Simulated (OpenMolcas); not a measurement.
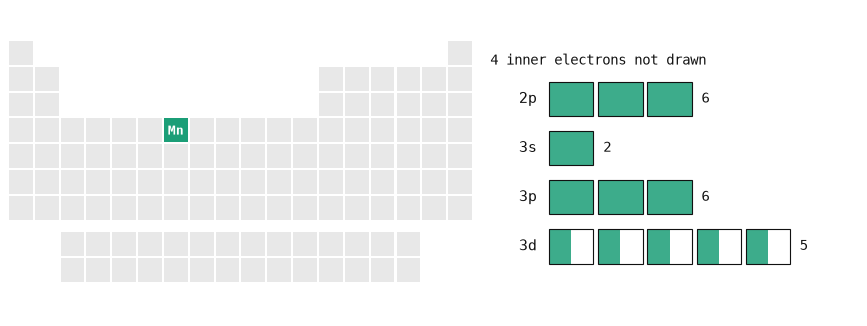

Left, the place of manganese in the periodic table; right, the outer shells of the leading configuration of the lowest level: a box for each of the 2l + 1 orbitals, shaded by the share of the shell that is filled, with the electron count at the right.

**Run report: Mn²⁺, multiconfigurational calculation (part 1 of 2)**

Mn²⁺, among 4 point charges of −1 e at 1.86 Å, tetrahedron (Td), whose field is part of the energies. Computed at this level: state-averaged CASSCF, active space 5 electrons in the shell 3d, basis ANO-RCC-VDZP, DKH2 scalar Hamiltonian, spin-orbit coupling by RASSI with atomic mean-field integrals (OpenMolcas).

**Input file**
```
&GATEWAY
Coord
1

Mn 0.0 0.0 0.0
Basis=ANO-RCC-VDZP
Group=NoSym
NoMove
AngMom=0.0 0.0 0.0
AMFI
XField
4 Angstrom 0
1.073872 1.073872 1.073872 -1.000000
1.073872 -1.073872 -1.073872 -1.000000
-1.073872 1.073872 -1.073872 -1.000000
-1.073872 -1.073872 1.073872 -1.000000
&SEWARD
&RASSCF
FileOrb=start.orb
Symmetry=1
Spin=6
nActEl=5 0 0
Inactive=9
Ras2=5
CIRoot=1 1 1
SDav=1
CIMx=300
Iter=120 100
PrWF=0.3
OrbListing=Nothing
MaxOrb=0
>>> COPY $Project.JobIph JOB001
&RASSCF
FileOrb=start.orb
Symmetry=1
Spin=4
nActEl=5 0 0
Inactive=9
Ras2=5
CIRoot=24 24 1
SDav=24
CIMx=300
Iter=120 100
PrWF=0.3
OrbListing=Nothing
MaxOrb=0
>>> COPY $Project.JobIph JOB002
&RASSCF
FileOrb=start.orb
Symmetry=1
Spin=2
nActEl=5 0 0
Inactive=9
Ras2=5
CIRoot=75 75 1
SDav=75
CIMx=300
Iter=120 100
PrWF=0.3
OrbListing=Nothing
MaxOrb=0
>>> COPY $Project.JobIph JOB003
&RASSI
NrOfJobIphs=3 1 24 75
1
1 2 3 4 5 6 7 8 9 10 11 12 13 14 15 16 17 18 19 20 21 22 23 24
1 2 3 4 5 6 7 8 9 10 11 12 13 14 15 16 17 18 19 20 21 22 23 24 25 26 27
28 29 30 31 32 33 34 35 36 37 38 39 40 41 42 43 44 45 46 47 48 49 50 51
52 53 54 55 56 57 58 59 60 61 62 63 64 65 66 67 68 69 70 71 72 73 74 75
IphNames
JOB001
JOB002
JOB003
EJob
SpinOrbit
DIPRint=1.0
SOCoupling=1000.0
Subsets=2
Property=9
'ANGMOM' 1 'ANGMOM' 2 'ANGMOM' 3 'MLTPL  1' 1 'MLTPL  1' 2 'MLTPL  1' 3
'AMFI' 1 'AMFI' 2 'AMFI' 3
SOProperty=3
'ANGMOM' 1 'ANGMOM' 2 'ANGMOM' 3
```

The file start.orb holds starting orbitals from an earlier step. A driver script formed the levels outside the program, from RASSI's spin-orbit matrix and the active-space energies, averaged over the components of each term or state.

Command:
```bash
OMP_NUM_THREADS=1 MOLCAS_MEM=1689 MOLCAS_PROJECT=a pymolcas a.inp > a.log  # once for each step of the input, in one work folder
```

**The program's output (extracts)**
```
--- SEWARD ---
Basis set label: MN.ANO-RCC...5S4P2D1F.

      Electronic valence basis set:
      ------------------
      Associated Effective Charge  25.000000 au
      Associated Actual Charge     25.000000 au
      Nuclear Model: Point charge

      Shell  nPrim  nBasis  Cartesian Spherical Contaminant
         s      21       5        X
         p      15       4        X
         d      10       2                 X
         f       6       1                 X
                  Relativistic Douglas-Kroll-Hess integrals:
                    - DKH order of Hamiltonian: 2
                    - DKH order of Properties : 0
                  Atomic mean-field integrals
--- RASSCF ---
Wave function specifications:
      -----------------------------

      Number of closed shell electrons          18
      Number of electrons in active shells       5
      Max number of holes in RAS1 space          0
      Max nr of electrons in RAS3 space          0
      Number of inactive orbitals                9
      Number of active orbitals                  5
      Number of secondary orbitals              20
      Spin quantum number                      2.5
      State symmetry                             1
Orbital specifications:
      -----------------------

      Symmetry species                           1
                                                 a
      Frozen orbitals                            0
      Inactive orbitals                          9
      Active orbitals                            5
      RAS1 orbitals                              0
      RAS2 orbitals                              5
      RAS3 orbitals                              0
      Secondary orbitals                        20
      Deleted orbitals                           0
      Number of basis functions                 34
      Number of CSFs                             1
      Number of root(s) required                 1
      Iter CI   SX   CI       RASSCF       Energy    max ROT     max BLB   max BLB  Level Ln srch  Step   QN
          iter iter root      energy       change     param      element    value   shift minimum  type update
 Nr of preliminary CI iterations:   1
      Total energies have been shifted. Add                -1000.00 au
        1   1    6    1  -158.85811240    0.00E+00  -6.37E-02   13  26 1  9.89E-02*  0.25   0.00    SX    NO
        2   1    7    1  -158.87869128   -2.06E-02* -2.56E-02    7  20 1  1.03E-01*  0.37   0.00    SX    NO
        3   1    6    1  -158.88323014   -4.54E-03* -1.47E-02    9  22 1 -4.17E-02*  0.30   0.00    SX    NO
        4   1    6    1  -158.88427971   -1.05E-03*  7.62E-03    7  20 1  2.51E-02*  0.34   0.00    SX    NO
        5   1    6    1  -158.88459619   -3.16E-04*  2.67E-03    8  21 1 -1.32E-02*  0.32   0.65    QN   YES
        6   1    5    1  -158.88472129   -1.25E-04*  2.92E-04   13  21 1 -2.84E-04*  0.32   1.01    QN   YES
        7   1    5    1  -158.88472174   -4.58E-07*  1.59E-04   10  22 1 -1.04E-04*  0.32   1.55    LS   YES
        8   1    4    1  -158.88472181   -6.51E-08* -2.63E-05    9  22 1  7.86E-05   0.32   1.00    QN   YES
        9   1    4    1  -158.88472182   -7.99E-09   4.99E-06    8  13 1  7.57E-06   0.32   1.10    QN   YES
      Convergence after  9 iterations
       10   1    4    1  -158.88472182   -2.46E-10   4.99E-06    8  21 1 -2.16E-06   0.32   1.10    QN   YES
      Natural orbitals and occupation numbers for root  1
      sym 1:   1.000000   1.000000   1.000000   1.000000   1.000000
::    RASSCF root number  1 Total energy:  -1158.88472182
--- RASSCF ---
Wave function specifications:
      -----------------------------

      Number of closed shell electrons          18
      Number of electrons in active shells       5
      Max number of holes in RAS1 space          0
      Max nr of electrons in RAS3 space          0
      Number of inactive orbitals                9
      Number of active orbitals                  5
      Number of secondary orbitals              20
      Spin quantum number                      1.5
      State symmetry                             1
Orbital specifications:
      -----------------------

      Symmetry species                           1
                                                 a
      Frozen orbitals                            0
      Inactive orbitals                          9
      Active orbitals                            5
      RAS1 orbitals                              0
      RAS2 orbitals                              5
      RAS3 orbitals                              0
      Secondary orbitals                        20
      Deleted orbitals                           0
      Number of basis functions                 34
      Number of CSFs                            24
      Number of root(s) required                24
      Iter CI   SX   CI       RASSCF       Energy    max ROT     max BLB   max BLB  Level Ln srch  Step   QN
          iter iter root      energy       change     param      element    value   shift minimum  type update
 Nr of preliminary CI iterations:   1
      Total energies have been shifted. Add                -1000.00 au
        1   1    6    0  -158.70052033    0.00E+00  -1.56E-02   13  26 1 -2.30E-02*  0.32   0.00    SX    NO
        2   1    6    0  -158.70186671   -1.35E-03* -4.60E-03    9  20 1 -2.60E-02*  0.29   0.00    SX    NO
        3   1    6    0  -158.70208262   -2.16E-04* -3.65E-03    9  20 1  8.43E-03*  0.31   0.00    SX    NO
        4   1    6    0  -158.70213983   -5.72E-05* -1.83E-03    9  20 1 -6.37E-03*  0.30   0.00    SX    NO
        5   1    6    0  -158.70215705   -1.72E-05* -6.96E-04    9  20 1  3.22E-03*  0.30   0.64    QN   YES
        6   1    5    0  -158.70216526   -8.21E-06*  4.82E-05    9  20 1 -4.69E-05   0.30   1.01    QN   YES
        7   1    4    0  -158.70216528   -1.33E-08*  2.78E-05    9  20 1 -2.01E-05   0.30   1.47    QN   YES
        8   1    3    0  -158.70216528   -1.79E-09   1.67E-06    9  20 1  1.72E-06   0.30   1.02    QN   YES
      Convergence after  8 iterations
        9   1    3    0  -158.70216528   -1.48E-11   1.67E-06    9  20 1  7.51E-07   0.30   1.02    QN   YES
      Natural orbitals and occupation numbers for root  1
      sym 1:   0.538552   0.981617   1.025806   0.991104   1.462922
      Natural orbitals and occupation numbers for root  2
      sym 1:   0.627231   0.889570   0.990483   1.381327   1.111389
      Natural orbitals and occupation numbers for root  3
      sym 1:   0.986544   0.618809   0.902128   1.391709   1.100809
::    RASSCF root number  1 Total energy:  -1158.74238592
::    RASSCF root number  2 Total energy:  -1158.74238592
::    RASSCF root number  3 Total energy:  -1158.74238592
::    RASSCF root number  4 Total energy:  -1158.74074738
::    RASSCF root number  5 Total energy:  -1158.74071251
::    RASSCF root number  6 Total energy:  -1158.74071251
::    RASSCF root number  7 Total energy:  -1158.74071251
::    RASSCF root number  8 Total energy:  -1158.74043750
::    RASSCF root number  9 Total energy:  -1158.74043750
::    RASSCF root number 10 Total energy:  -1158.71674073
::    RASSCF root number 11 Total energy:  -1158.71674073
::    RASSCF root number 12 Total energy:  -1158.71674073
::    RASSCF root number 13 Total energy:  -1158.70596556
::    RASSCF root number 14 Total energy:  -1158.70596556
::    RASSCF root number 15 Total energy:  -1158.70596556
::    RASSCF root number 16 Total energy:  -1158.70551061
::    RASSCF root number 17 Total energy:  -1158.70551061
::    RASSCF root number 18 Total energy:  -1158.64462367
::    RASSCF root number 19 Total energy:  -1158.64297098
::    RASSCF root number 20 Total energy:  -1158.64297098
::    RASSCF root number 21 Total energy:  -1158.64297098
::    RASSCF root number 22 Total energy:  -1158.64279079
::    RASSCF root number 23 Total energy:  -1158.64279079
::    RASSCF root number 24 Total energy:  -1158.64279079
--- RASSCF ---
Wave function specifications:
      -----------------------------

      Number of closed shell electrons          18
      Number of electrons in active shells       5
      Max number of holes in RAS1 space          0
      Max nr of electrons in RAS3 space          0
      Number of inactive orbitals                9
      Number of active orbitals                  5
      Number of secondary orbitals              20
      Spin quantum number                      0.5
      State symmetry                             1
Orbital specifications:
      -----------------------

      Symmetry species                           1
                                                 a
      Frozen orbitals                            0
      Inactive orbitals                          9
      Active orbitals                            5
      RAS1 orbitals                              0
      RAS2 orbitals                              5
      RAS3 orbitals                              0
      Secondary orbitals                        20
      Deleted orbitals                           0
      Number of basis functions                 34
      Number of CSFs                            75
      Number of root(s) required                75
      Iter CI   SX   CI       RASSCF       Energy    max ROT     max BLB   max BLB  Level Ln srch  Step   QN
          iter iter root      energy       change     param      element    value   shift minimum  type update
 Nr of preliminary CI iterations:   1
      Total energies have been shifted. Add                -1000.00 au
        1   1    5    0  -158.59361063    0.00E+00   9.29E-03   14  27 1 -1.34E-02*  0.30   0.00    SX    NO
        2   1    6    0  -158.59407715   -4.67E-04* -2.99E-03    9  20 1 -1.57E-02*  0.28   0.00    SX    NO
        3   1    6    0  -158.59415652   -7.94E-05* -2.32E-03    9  20 1  5.51E-03*  0.29   0.00    SX    NO
        4   1    6    0  -158.59417915   -2.26E-05*  1.23E-03    9  20 1 -4.14E-03*  0.29   0.00    SX    NO
        5   1    6    0  -158.59418648   -7.34E-06* -4.71E-04    9  20 1  2.20E-03*  0.29   0.63    QN   YES
        6   1    4    0  -158.59419031   -3.82E-06*  2.65E-05    9  20 1 -2.78E-05   0.29   1.01    QN   YES
        7   1    4    0  -158.59419031   -5.83E-09   1.68E-05    9  20 1 -1.17E-05   0.29   1.55    QN   YES
      Convergence after  7 iterations
        8   1    4    0  -158.59419031   -9.43E-10   1.68E-05    9  20 1  1.47E-06   0.29   1.55    QN   YES
      Natural orbitals and occupation numbers for root  1
      sym 1:   0.733457   0.734300   0.949237   1.256443   1.326563
      Natural orbitals and occupation numbers for root  2
      sym 1:   0.721555   0.961166   0.726858   1.266550   1.323871
      Natural orbitals and occupation numbers for root  3
      sym 1:   0.720396   0.962797   0.725403   1.323548   1.267854
::    RASSCF root number  1 Total energy:  -1158.68174740
::    RASSCF root number  2 Total energy:  -1158.68174740
::    RASSCF root number  3 Total energy:  -1158.68174740
::    RASSCF root number  4 Total energy:  -1158.68088445
::    RASSCF root number  5 Total energy:  -1158.68088319
::    RASSCF root number  6 Total energy:  -1158.68088319
::    RASSCF root number  7 Total energy:  -1158.68088319
::    RASSCF root number  8 Total energy:  -1158.68003231
::    RASSCF root number  9 Total energy:  -1158.68003231
::    RASSCF root number 10 Total energy:  -1158.68003231
::    RASSCF root number 11 Total energy:  -1158.67992465
::    RASSCF root number 12 Total energy:  -1158.67966018
::    RASSCF root number 13 Total energy:  -1158.67966018
::    RASSCF root number 14 Total energy:  -1158.65715905
::    RASSCF root number 15 Total energy:  -1158.65715905
::    RASSCF root number 16 Total energy:  -1158.65715905
::    RASSCF root number 17 Total energy:  -1158.65257312
::    RASSCF root number 18 Total energy:  -1158.65257312
::    RASSCF root number 19 Total energy:  -1158.64818360
::    RASSCF root number 20 Total energy:  -1158.64818360
::    RASSCF root number 21 Total energy:  -1158.64818360
::    RASSCF root number 22 Total energy:  -1158.64721779
::    RASSCF root number 23 Total energy:  -1158.64472334
::    RASSCF root number 24 Total energy:  -1158.64472334
::    RASSCF root number 25 Total energy:  -1158.64472334
::    RASSCF root number 26 Total energy:  -1158.63366204
::    RASSCF root number 27 Total energy:  -1158.63366204
::    RASSCF root number 28 Total energy:  -1158.63366204
::    RASSCF root number 29 Total energy:  -1158.63276701
::    RASSCF root number 30 Total energy:  -1158.63276701
```

(Continued in part 2.) Outcome of the run: converged.

Timing: the OpenMolcas run behind this took 26 s (wall time) on one thread of Arm Neoverse V1. The host was shared with other jobs, which can slow a run.
